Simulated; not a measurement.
# EuZn2Ge2: parallel and opposed starts, part 2 of 2

Aim: find out whether EuZn2Ge2 carries moments, and which collinear order costs least.

Plane-wave spin-polarised DFT; first run at LDA with U = 6 eV on Eu f; each input names its own settings.

So far. Step 2 (Order 1, typed as ferro +): The run ends ferromagnetic, with moments up to 6.93 μB. Step 3 (Order 2, typed as antiferro q=(0,0,1/2) +−): The run ends antiferromagnetic, with moments up to 6.93 μB, 0.871 meV an atom above the first run in free energy.

In doubt: couplings from runs with rigid moments are approximate, which bears on exchange couplings and what follows from them.

## 4. Start 3: antiferro q=(1/2,1/2,1/2) +−

Level of this step: LDA with U = 6 eV on Eu f; plane-wave spin-polarised DFT, collinear, default PAW files, self-consistent single point.

A self-consistent run from these starting moments shows which magnetic state they lead to.

This order needs a doubled cell of 10 atoms.

This run holds the same structure in another cell (a 6.114 → 12.228 Å, b 6.114 → 10.610 Å, c 12.228 → 4.298 Å, α 138.8 → 90.0°, β 138.8 → 69.4°, γ 59.6 → 29.8°).

input.yaml

```yaml
crystal:
  lattice:
    - [-4.2984625098, 4.2984625098, 10.6103614794]
    - [0.0, 0.0, 10.6103614794]
    - [0.0, 4.2984625098, 0.0]
  atoms:
    - { symbol: Eu, position: [0.0, 0.0, 0.0], spin: 7.0 }
    - { symbol: Eu, position: [0.5, 0.0, 0.0], spin: -7.0 }
    - { symbol: Zn, position: [0.5, 0.75, 0.5] }
    - { symbol: Zn, position: [0.0, 0.75, 0.5] }
    - { symbol: Zn, position: [0.0, 0.25, 0.5] }
    - { symbol: Zn, position: [0.5, 0.25, 0.5] }
    - { symbol: Ge, position: [0.0, 0.61866134, 0.0] }
    - { symbol: Ge, position: [0.5, 0.61866134, 0.0] }
    - { symbol: Ge, position: [0.0, 0.38133866, 0.0] }
    - { symbol: Ge, position: [0.5, 0.38133866, 0.0] }
magnetization:
  spin_polarized: true
kpoints:
  mp_grid: { grid: [6, 12, 12] }
hamiltonian:
  xc: lda
  hubbard:
    sites: [{ species: Eu, l: f, u_eff: 6.0 }]
    projectors: ortho-atomic
scf:
  occupations: { method: fermi_dirac, width: 0.05 }
  lower_state_search: "off"
checkpoint:
  write: ground.run
  compress: false
  write_wavefunctions: false
  write_every: 100000
```

On the command line:

```
> dft run input.yaml --threads 4 --pin off --max-ram 8192MiB --backend cpu --events-out ev --progress --plain --runs-dir out
```

Numbers of over 12 decimals in the logs are rounded to 6 here.

Log:

```text
[...]
Crystal: 10 atoms, lattice volume = 196.045 Å³
Basis set: ecut = 420 eV, 3811 PW (Γ), FFT grids on a1−a2−a3, a2, a3
Bands: 92, of which v1, the nominal top of the filled ones, is band 69 counted from 1 (68 counted from 0)
Symmetry: 16 space group operations
[...]
k-points: 100 of 864
[...]
Starting moments: Σ|m| = 14 μB on 2 of 10 sites
[...]
Free energy (F): -46982.755902 eV
[...]
Internal energy: -46982.727618 eV  (E = F + TS)
E sigma→0 (E₀):  -46982.741760 eV
Entropy (-TS):   -0.028284 eV (-2.828 meV/atom)
Fermi energy:    11.527470 eV
[...]
Occupation matrices written to <dir>
[key lines of the parts left out:]
SCF converged after 18 iterations
Magnetization: 0.0000 μB (69.0000 up, 69.0000 down)
```

It took 57 s on 4 threads of Intel Xeon Platinum 8488C (Sapphire Rapids), shared host; peak memory 2.8 GiB.

Site moment by atom:

```tsv
atom	site moment (μB)
Eu1	6.93
Eu2	-6.93
Zn3	0.00
Zn4	0.00
Zn5	0.00
Zn6	0.00
Ge7	0.01
Ge8	-0.01
Ge9	0.01
Ge10	-0.01
```

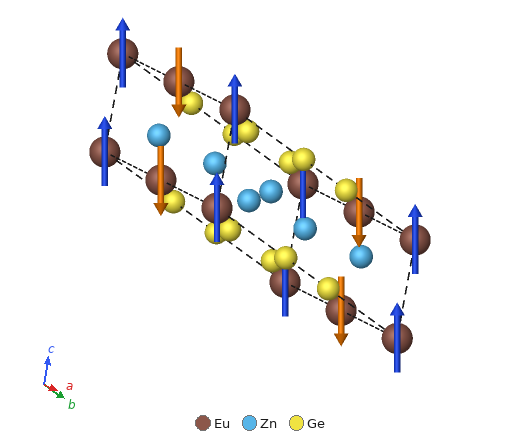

Site moment as arrows, the longest 6.93 μB. Up and down stand for the sign. Arrows give size and sign along the axis of quantisation, drawn up and down the page. The two directions have two colours. Some periodic images of atoms are drawn too.

The run ends antiferromagnetic, with moments up to 6.93 μB, 0.108 meV an atom above the first run in free energy.

## 5. Run 4 (antiferro q=(0,1/2,0) +−)

This order needs a doubled cell of 10 atoms.

This run holds the same structure in another cell (a 12.228 → 6.114 Å, b 10.610 → 12.228 Å, c 4.298 → 6.114 Å, α 90.0 → 138.8°, β 69.4 → 138.8°, γ 29.8 → 59.6°).

input.yaml, the sections that differ from step 4:

```yaml
crystal:
  lattice:
    - [-2.1492312549, 2.1492312549, 5.3051807397]
    - [4.2984625098, -4.2984625098, 10.6103614794]
    - [2.1492312549, 2.1492312549, -5.3051807397]
  atoms:
    - { symbol: Eu, position: [0.0, 0.0, 0.0], spin: 7.0 }
    - { symbol: Eu, position: [0.0, 0.5, 0.0], spin: -7.0 }
    - { symbol: Zn, position: [0.25, 0.375, 0.5] }
    - { symbol: Zn, position: [0.25, 0.875, 0.5] }
    - { symbol: Zn, position: [0.75, 0.125, 0.5] }
    - { symbol: Zn, position: [0.75, 0.625, 0.5] }
    - { symbol: Ge, position: [0.61866134, 0.30933067, 0.0] }
    - { symbol: Ge, position: [0.61866134, 0.80933067, 0.0] }
    - { symbol: Ge, position: [0.38133866, 0.19066933, 0.0] }
    - { symbol: Ge, position: [0.38133866, 0.69066933, 0.0] }
kpoints:
  mp_grid: { grid: [12, 6, 12] }
# magnetization, hamiltonian, scf, checkpoint: as in step 4
```

Log:

```text
[...]
Crystal: 10 atoms, lattice volume = 196.045 Å³
Basis set: ecut = 420 eV, 3829 PW (Γ), FFT grids on a1+a3, a2+2a3, a3
Bands: 92, of which v1, the nominal top of the filled ones, is band 69 counted from 1 (68 counted from 0)
Symmetry: 4 space group operations
[...]
k-points: 242 of 864
[...]
Starting moments: Σ|m| = 14 μB on 2 of 10 sites
[...]
Free energy (F): -46982.752325 eV
[...]
Internal energy: -46982.723541 eV  (E = F + TS)
E sigma→0 (E₀):  -46982.737933 eV
Entropy (-TS):   -0.028785 eV (-2.878 meV/atom)
Fermi energy:    11.538280 eV
[...]
Occupation matrices written to <dir>
[key lines of the parts left out:]
SCF converged after 18 iterations
Magnetization: 0.0000 μB (69.0000 up, 69.0000 down)
```

Run time: 2.2 min. Hardware: 4 threads; peak memory 5.8 GiB; 8.7 min of CPU time.

The run ends antiferromagnetic, with moments up to 6.93 μB, 0.466 meV an atom above the first run in free energy.

## 6. The states side by side

Lowest of the starts tried; no proof of the ground state. Ranking, by row:

```tsv
typed order	final state	order kept	energy over the lowest (meV an atom)	energy (meV a magnetic atom)	largest moment (μB)	net moment (μB a cell)	atoms
ferro +	ferromagnetic	yes	0	0	6.934	7.071	5
antiferro q=(1/2,1/2,1/2) +-	antiferromagnetic	yes	0.108	0.541	6.934	0	10
antiferro q=(0,1/2,0) +-	antiferromagnetic	yes	0.466	2.329	6.931	0	10
antiferro q=(0,0,1/2) +-	antiferromagnetic	yes	0.871	4.356	6.926	0	10
```

## 7. Do the couplings give these energies?

Couplings from a run on the lowest state (rigid moments), for some of the shells:

```tsv
pair	distance (Å)	mean J (meV)	range within the shell (meV)
Eu–Eu	4.30	0.381	0
Eu–Eu	6.08	-0.0863	0
Eu–Eu	6.11	0.0275	0
Eu–Eu	8.60	0.0227	0
Eu–Eu	8.62	0.00852	0
Eu–Eu	9.61	-0.0108	0
Eu–Eu	10.55	-0.0580	0
```

With E = −Σ J e·e over ordered pairs, summed pair by pair out to 10.61 Å, the orders cost (meV a magnetic atom):

```tsv
typed order	self-consistent	from the couplings
ferro +	0.0	0.0
antiferro q=(1/2,1/2,1/2) +-	0.5	-0.2
antiferro q=(0,1/2,0) +-	2.3	1.1
antiferro q=(0,0,1/2) +-	4.4	2.8
```

## 8. Outcome

```json
{
 "lowest state found": "ferromagnetic (typed ferro +)",
 "largest site moment in that state": "6.93 μB",
 "net moment a cell in that state": "7.07 μB",
 "next state": "antiferromagnetic, 0.541 meV a magnetic atom higher"
}
```

What this shows: Of the runs that finished, the ferromagnetic state from the start «ferro +» lies lowest, with moments up to 6.93 μB, 0.54 meV a magnetic atom below the next, an antiferromagnetic state. The two lowest states lie so close that the mesh, the functional or spin–orbit coupling could swap them. The moments on Eu change by no more than 1 % between the orders, so they keep their size. The couplings rank the orders otherwise than the self-consistent runs; why was not tested.

To bear in mind: Only free energies at a smearing of 0.05 eV are compared; with states at the Fermi level the differences shift at zero width. Only the starts of this study were tried, which is no proof of the ground state: further patterns and wavevectors are not in the ranking. The cell is a computed entry of a database, at its computed volume; whether it is the phase that this substance takes at low temperature was not checked, so the results belong to this structure alone. The program's own search for lower states was off in the run that this rests on. The 4f shell is half filled, so it carries no orbital moment to first order.

[Logs and program files are shortened in this print: banners, set-up blocks, solver, clock and traceback lines can be left out without a mark of their own.]

[Logs are printed without paths, hosts, clocks, repeated set-up lines and the standing remarks that a program may print on its own settings, such as how far it seeks lower states.]

[Hosts, paths, dates, database ids (printed as entryN), source tags and the programs' standing remarks are cut or masked in the printed files.]

[Where a cell is said to come from a database of computed structures, the database is the Materials Project.]
